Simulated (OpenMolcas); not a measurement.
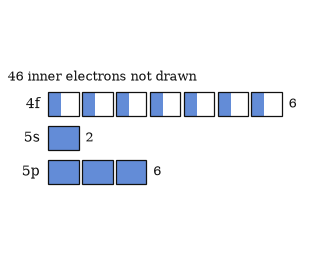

The outer shells of the leading configuration of the lowest level: a box for each of the 2l + 1 orbitals, shaded by the share of the shell that is filled, with the electron count at the right.

## Sm²⁺: multiconfigurational calculation (part 1 of 2)

System: Sm²⁺, among 2 point charges of −1 e at 2.65 Å, linear (D∞h), whose field is part of the energies.
Method: state-averaged CASSCF, active space 6 electrons in the shell 4f, basis ANO-RCC-VTZP, DKH2 scalar Hamiltonian, spin-orbit coupling by RASSI with atomic mean-field integrals (OpenMolcas).

## The input
```
&GATEWAY
Coord
1

Sm 0.0 0.0 0.0
Basis=ANO-RCC-VTZP
Group=XYZ
NoMove
AngMom=0.0 0.0 0.0
AMFI
XField
1 Angstrom 0
0.000000 0.000000 2.650000 -1.000000
&SEWARD
&RASSCF
FileOrb=start.orb
Symmetry=1
Spin=7
nActEl=6 0 0
Inactive=15 12
Ras2=0 7
CIRoot=7 7 1
SDav=7
CIMx=300
Iter=120 100
PrWF=0.3
OrbListing=Nothing
MaxOrb=0
>>> COPY $Project.JobIph JOB001
&RASSCF
FileOrb=start.orb
Symmetry=1
Spin=5
nActEl=6 0 0
Inactive=15 12
Ras2=0 7
CIRoot=140 140 1
SDav=140
CIMx=300
Iter=120 100
PrWF=0.3
OrbListing=Nothing
MaxOrb=0
CIOnly
>>> COPY $Project.JobIph JOB002
&RASSCF
FileOrb=start.orb
Symmetry=1
Spin=3
nActEl=6 0 0
Inactive=15 12
Ras2=0 7
CIRoot=162 162 1
SDav=588
CIMx=300
Iter=120 100
PrWF=0.3
OrbListing=Nothing
MaxOrb=0
CIOnly
>>> COPY $Project.JobIph JOB003
&RASSCF
FileOrb=start.orb
Symmetry=1
Spin=1
nActEl=6 0 0
Inactive=15 12
Ras2=0 7
CIRoot=162 162 1
SDav=490
CIMx=300
Iter=120 100
PrWF=0.3
OrbListing=Nothing
MaxOrb=0
CIOnly
>>> COPY $Project.JobIph JOB004
&RASSI
NrOfJobIphs=3 7 86 77
1 2 3 4 5 6 7
1 2 3 4 5 6 7 8 9 10 11 12 13 14 15 16 17 18 19 20 21 22 23 24 25 26 27
28 29 30 31 32 33 34 35 36 37 38 39 40 41 42 43 44 45 46 47 48 49 50 51
52 53 54 55 56 57 58 59 60 61 62 63 64 65 66 67 68 69 70 71 72 73 74 75
76 77 78 79 80 81 82 83 84 85 86
1 2 3 4 5 6 7 8 9 10 11 12 13 14 15 16 17 18 19 20 21 22 23 24 25 26 27
28 29 30 31 32 33 34 35 36 37 38 39 40 41 42 43 44 45 46 47 48 49 50 51
52 53 54 55 56 57 58 59 60 61 62 63 64 65 66 67 68 69 70 71 72 73 74 75
76 77
IphNames
JOB001
JOB002
JOB003
EJob
SpinOrbit
DIPRint=1.0
SOCoupling=1000.0
Subsets=2
Property=9
'ANGMOM' 1 'ANGMOM' 2 'ANGMOM' 3 'MLTPL  1' 1 'MLTPL  1' 2 'MLTPL  1' 3
'AMFI' 1 'AMFI' 2 'AMFI' 3
SOProperty=3
'ANGMOM' 1 'ANGMOM' 2 'ANGMOM' 3
```

The file start.orb holds starting orbitals from an earlier step. A driver script formed the levels outside the program, from RASSI's spin-orbit matrix and the active-space energies, averaged over the components of each term or state.

Hardware: 1 CPU thread, shared host.

Command:
```bash
OMP_NUM_THREADS=1 MOLCAS_MEM=2252 MOLCAS_PROJECT=a pymolcas a.inp > a.log  # once for each step of the input, in one work folder
```

## Output (extracts)
```
--- SEWARD ---
Basis set label: SM.ANO-RCC...8S7P5D3F2G1H.

      Electronic valence basis set:
      ------------------
      Associated Effective Charge  62.000000 au
      Associated Actual Charge     62.000000 au
      Nuclear Model: Point charge

      Shell  nPrim  nBasis  Cartesian Spherical Contaminant
         s      25       8        X
         p      22       7        X
         d      15       5                 X
         f      11       3                 X
         g       4       2                 X
         h       2       1                 X
                  Relativistic Douglas-Kroll-Hess integrals:
                    - DKH order of Hamiltonian: 2
                    - DKH order of Properties : 0
                  Atomic mean-field integrals
--- RASSCF ---
Wave function specifications:
      -----------------------------

      Number of closed shell electrons          54
      Number of electrons in active shells       6
      Max number of holes in RAS1 space          0
      Max nr of electrons in RAS3 space          0
      Number of inactive orbitals               27
      Number of active orbitals                  7
      Number of secondary orbitals              70
      Spin quantum number                      3.0
      State symmetry                             1
Orbital specifications:
      -----------------------

      Symmetry species                           1   2
                                                ag  au
      Frozen orbitals                            0   0
      Inactive orbitals                         15  12
      Active orbitals                            0   7
      RAS1 orbitals                              0   0
      RAS2 orbitals                              0   7
      RAS3 orbitals                              0   0
      Secondary orbitals                        36  34
      Deleted orbitals                           0   0
      Number of basis functions                 51  53
      Number of CSFs                             7
      Number of root(s) required                 7
      Iter CI   SX   CI       RASSCF       Energy    max ROT     max BLB   max BLB  Level Ln srch  Step   QN
          iter iter root      energy       change     param      element    value   shift minimum  type update
 Nr of preliminary CI iterations:   1
      Total energies have been shifted. Add               -10000.00 au
        1   1   14    0  -418.67123918    0.00E+00   3.36E-02   15  18 1 -6.73E-02*  0.53   0.00    SX    NO
        2   1   13    0  -418.67800711   -6.77E-03* -1.83E-02   12  25 2 -4.09E-02*  0.42   0.00    SX    NO
        3   1   13    0  -418.67977139   -1.76E-03*  1.55E-02   12  26 1  3.14E-02*  0.50   0.00    SX    NO
        4   1   13    0  -418.68077501   -1.00E-03* -1.14E-02   14  28 1 -2.43E-02*  0.44   0.00    SX    NO
        5   1   13    0  -418.68126331   -4.88E-04*  4.89E-03   13  27 1  1.87E-02*  0.49   0.56    LS   YES
        6   1   10    0  -418.68204554   -7.82E-04*  4.75E-04   12  22 2  1.70E-03*  0.47   1.03    QN   YES
        7   1    9    0  -418.68204950   -3.96E-06*  2.03E-04   12  22 2  8.06E-04*  0.47   1.43    LS   YES
        8   1    9    0  -418.68204989   -3.92E-07*  1.26E-04   12  22 2  4.22E-04*  0.47   1.00    QN   YES
        9   1    7    0  -418.68205008   -1.85E-07*  2.45E-05   12  22 2  6.84E-05   0.47   1.14    QN   YES
       10   1    5    0  -418.68205008   -4.55E-09  -3.27E-06   12  32 2 -1.19E-05   0.47   1.11    QN   YES
      Convergence after 10 iterations
       11   1    5    0  -418.68205008   -2.13E-10  -3.27E-06   12  32 2 -3.13E-06   0.47   1.11    QN   YES
      Natural orbitals and occupation numbers for root  1
      sym 2:   1.000000   1.000000   1.000000   0.000000   1.000000   1.000000   1.000000
      Natural orbitals and occupation numbers for root  2
      sym 2:   1.000000   1.000000   0.000000   1.000000   1.000000   1.000000   1.000000
      Natural orbitals and occupation numbers for root  3
      sym 2:   1.000000   1.000000   1.000000  -0.000000   1.000000   1.000000   1.000000
::    RASSCF root number  1 Total energy: -10418.68592678
::    RASSCF root number  2 Total energy: -10418.68465930
::    RASSCF root number  3 Total energy: -10418.68465930
::    RASSCF root number  4 Total energy: -10418.68170962
::    RASSCF root number  5 Total energy: -10418.68170962
::    RASSCF root number  6 Total energy: -10418.67784297
::    RASSCF root number  7 Total energy: -10418.67784297
--- RASSCF ---
Wave function specifications:
      -----------------------------

      Number of closed shell electrons          54
      Number of electrons in active shells       6
      Max number of holes in RAS1 space          0
      Max nr of electrons in RAS3 space          0
      Number of inactive orbitals               27
      Number of active orbitals                  7
      Number of secondary orbitals              70
      Spin quantum number                      2.0
      State symmetry                             1
Orbital specifications:
      -----------------------

      Symmetry species                           1   2
                                                ag  au
      Frozen orbitals                            0   0
      Inactive orbitals                         15  12
      Active orbitals                            0   7
      RAS1 orbitals                              0   0
      RAS2 orbitals                              0   7
      RAS3 orbitals                              0   0
      Secondary orbitals                        36  34
      Deleted orbitals                           0   0
      Number of basis functions                 51  53
      Number of CSFs                           140
      Number of root(s) required               140
      Iter CI   SX   CI       RASSCF       Energy    max ROT     max BLB   max BLB  Level Ln srch  Step   QN
          iter iter root      energy       change     param      element    value   shift minimum  type update
 Nr of preliminary CI iterations:   1
        1   1    0    0-10418.48217127    0.00E+00   0.00E+00   19  35 2 -1.83E-02*  0.00   0.00    SX    NO
      Natural orbitals and occupation numbers for root  1
      sym 2:   0.959054   0.828259   0.839870   0.745635   0.839870   0.828259   0.959054
      Natural orbitals and occupation numbers for root  2
      sym 2:   0.908856   0.909422   0.742279   0.791674   0.824932   0.897741   0.925095
      Natural orbitals and occupation numbers for root  3
      sym 2:   0.925095   0.909422   0.824932   0.791674   0.742279   0.897741   0.908856
::    RASSCF root number  1 Total energy: -10418.58434784
::    RASSCF root number  2 Total energy: -10418.58412925
::    RASSCF root number  3 Total energy: -10418.58412925
::    RASSCF root number  4 Total energy: -10418.58285991
::    RASSCF root number  5 Total energy: -10418.58285991
::    RASSCF root number  6 Total energy: -10418.56991328
::    RASSCF root number  7 Total energy: -10418.56991328
::    RASSCF root number  8 Total energy: -10418.56980556
::    RASSCF root number  9 Total energy: -10418.56980556
::    RASSCF root number 10 Total energy: -10418.56978068
::    RASSCF root number 11 Total energy: -10418.56978068
::    RASSCF root number 12 Total energy: -10418.56948684
::    RASSCF root number 13 Total energy: -10418.56948684
::    RASSCF root number 14 Total energy: -10418.56940216
::    RASSCF root number 15 Total energy: -10418.56940216
::    RASSCF root number 16 Total energy: -10418.56912213
::    RASSCF root number 17 Total energy: -10418.56912213
::    RASSCF root number 18 Total energy: -10418.56877806
::    RASSCF root number 19 Total energy: -10418.56877806
::    RASSCF root number 20 Total energy: -10418.56853443
::    RASSCF root number 21 Total energy: -10418.56853443
::    RASSCF root number 22 Total energy: -10418.56844665
::    RASSCF root number 23 Total energy: -10418.56561317
::    RASSCF root number 24 Total energy: -10418.56541611
::    RASSCF root number 25 Total energy: -10418.56541611
::    RASSCF root number 26 Total energy: -10418.56471474
::    RASSCF root number 27 Total energy: -10418.56471474
::    RASSCF root number 28 Total energy: -10418.56349907
::    RASSCF root number 29 Total energy: -10418.56349907
::    RASSCF root number 30 Total energy: -10418.56222009
--- RASSCF ---
Wave function specifications:
      -----------------------------

      Number of closed shell electrons          54
      Number of electrons in active shells       6
      Max number of holes in RAS1 space          0
      Max nr of electrons in RAS3 space          0
      Number of inactive orbitals               27
      Number of active orbitals                  7
      Number of secondary orbitals              70
      Spin quantum number                      1.0
      State symmetry                             1
Orbital specifications:
      -----------------------

      Symmetry species                           1   2
                                                ag  au
      Frozen orbitals                            0   0
      Inactive orbitals                         15  12
      Active orbitals                            0   7
      RAS1 orbitals                              0   0
      RAS2 orbitals                              0   7
      RAS3 orbitals                              0   0
      Secondary orbitals                        36  34
      Deleted orbitals                           0   0
      Number of basis functions                 51  53
      Number of CSFs                           588
      Number of root(s) required               162
      Iter CI   SX   CI       RASSCF       Energy    max ROT     max BLB   max BLB  Level Ln srch  Step   QN
          iter iter root      energy       change     param      element    value   shift minimum  type update
 Nr of preliminary CI iterations:   1
        1   1    0    0-10418.47617735    0.00E+00   0.00E+00   19  35 2 -2.20E-02*  0.00   0.00    SX    NO
      Natural orbitals and occupation numbers for root  1
      sym 2:   0.881100   0.859284   0.853619   0.829426   0.836178   0.859283   0.881111
      Natural orbitals and occupation numbers for root  2
      sym 2:   0.881111   0.859284   0.836178   0.829426   0.853619   0.859283   0.881100
      Natural orbitals and occupation numbers for root  3
      sym 2:   0.890787   0.859470   0.855690   0.788107   0.855690   0.859470   0.890787
::    RASSCF root number  1 Total energy: -10418.50050906
::    RASSCF root number  2 Total energy: -10418.50050906
::    RASSCF root number  3 Total energy: -10418.50044399
::    RASSCF root number  4 Total energy: -10418.49817270
::    RASSCF root number  5 Total energy: -10418.49817270
::    RASSCF root number  6 Total energy: -10418.49755674
::    RASSCF root number  7 Total energy: -10418.49755674
::    RASSCF root number  8 Total energy: -10418.49682340
::    RASSCF root number  9 Total energy: -10418.49682340
::    RASSCF root number 10 Total energy: -10418.49607943
::    RASSCF root number 11 Total energy: -10418.49607943
::    RASSCF root number 12 Total energy: -10418.49539954
::    RASSCF root number 13 Total energy: -10418.49539954
::    RASSCF root number 14 Total energy: -10418.49482999
::    RASSCF root number 15 Total energy: -10418.49482999
::    RASSCF root number 16 Total energy: -10418.49438776
::    RASSCF root number 17 Total energy: -10418.49438776
::    RASSCF root number 18 Total energy: -10418.49406721
::    RASSCF root number 19 Total energy: -10418.49406721
::    RASSCF root number 20 Total energy: -10418.49385024
::    RASSCF root number 21 Total energy: -10418.49385024
::    RASSCF root number 22 Total energy: -10418.49371505
::    RASSCF root number 23 Total energy: -10418.49371505
::    RASSCF root number 24 Total energy: -10418.49364246
::    RASSCF root number 25 Total energy: -10418.49364246
::    RASSCF root number 26 Total energy: -10418.49361974
::    RASSCF root number 27 Total energy: -10418.49167094
::    RASSCF root number 28 Total energy: -10418.49167094
::    RASSCF root number 29 Total energy: -10418.49166054
::    RASSCF root number 30 Total energy: -10418.49166054
--- RASSCF ---
Wave function specifications:
      -----------------------------

      Number of closed shell electrons          54
      Number of electrons in active shells       6
      Max number of holes in RAS1 space          0
      Max nr of electrons in RAS3 space          0
      Number of inactive orbitals               27
      Number of active orbitals                  7
      Number of secondary orbitals              70
      Spin quantum number                      0.0
      State symmetry                             1
Orbital specifications:
      -----------------------

      Symmetry species                           1   2
                                                ag  au
      Frozen orbitals                            0   0
      Inactive orbitals                         15  12
      Active orbitals                            0   7
      RAS1 orbitals                              0   0
      RAS2 orbitals                              0   7
      RAS3 orbitals                              0   0
      Secondary orbitals                        36  34
      Deleted orbitals                           0   0
      Number of basis functions                 51  53
      Number of CSFs                           490
      Number of root(s) required               162
      Iter CI   SX   CI       RASSCF       Energy    max ROT     max BLB   max BLB  Level Ln srch  Step   QN
          iter iter root      energy       change     param      element    value   shift minimum  type update
 Nr of preliminary CI iterations:   1
        1   1    0    0-10418.42900686    0.00E+00   0.00E+00   19  35 2 -2.53E-02*  0.00   0.00    SX    NO
      Natural orbitals and occupation numbers for root  1
      sym 2:   0.872928   0.857376   0.857165   0.825063   0.857165   0.857376   0.872928
      Natural orbitals and occupation numbers for root  2
      sym 2:   1.000000   1.000000   1.000000   0.000000   1.000000   1.000000   1.000000
      Natural orbitals and occupation numbers for root  3
      sym 2:   1.000000   1.000000   1.000000  -0.000000   1.000000   1.000000   1.000000
::    RASSCF root number  1 Total energy: -10418.46270937
::    RASSCF root number  2 Total energy: -10418.46239508
::    RASSCF root number  3 Total energy: -10418.46239508
::    RASSCF root number  4 Total energy: -10418.46106773
::    RASSCF root number  5 Total energy: -10418.46106773
::    RASSCF root number  6 Total energy: -10418.46008585
::    RASSCF root number  7 Total energy: -10418.46008585
::    RASSCF root number  8 Total energy: -10418.45934769
::    RASSCF root number  9 Total energy: -10418.45934769
::    RASSCF root number 10 Total energy: -10418.45879158
::    RASSCF root number 11 Total energy: -10418.45879158
::    RASSCF root number 12 Total energy: -10418.45835946
::    RASSCF root number 13 Total energy: -10418.45835946
::    RASSCF root number 14 Total energy: -10418.45800231
::    RASSCF root number 15 Total energy: -10418.45800231
::    RASSCF root number 16 Total energy: -10418.45769186
::    RASSCF root number 17 Total energy: -10418.45769186
::    RASSCF root number 18 Total energy: -10418.45741978
::    RASSCF root number 19 Total energy: -10418.45741978
::    RASSCF root number 20 Total energy: -10418.45719081
::    RASSCF root number 21 Total energy: -10418.45719081
::    RASSCF root number 22 Total energy: -10418.45701562
::    RASSCF root number 23 Total energy: -10418.45701562
::    RASSCF root number 24 Total energy: -10418.45690525
::    RASSCF root number 25 Total energy: -10418.45690525
::    RASSCF root number 26 Total energy: -10418.45686754
::    RASSCF root number 27 Total energy: -10418.45432049
::    RASSCF root number 28 Total energy: -10418.45432049
::    RASSCF root number 29 Total energy: -10418.45420084
::    RASSCF root number 30 Total energy: -10418.45420084
```

(Continued in part 2.) Outcome of the run: converged.

Run time: the OpenMolcas run behind this needed 86 s on one thread (processor not recorded).
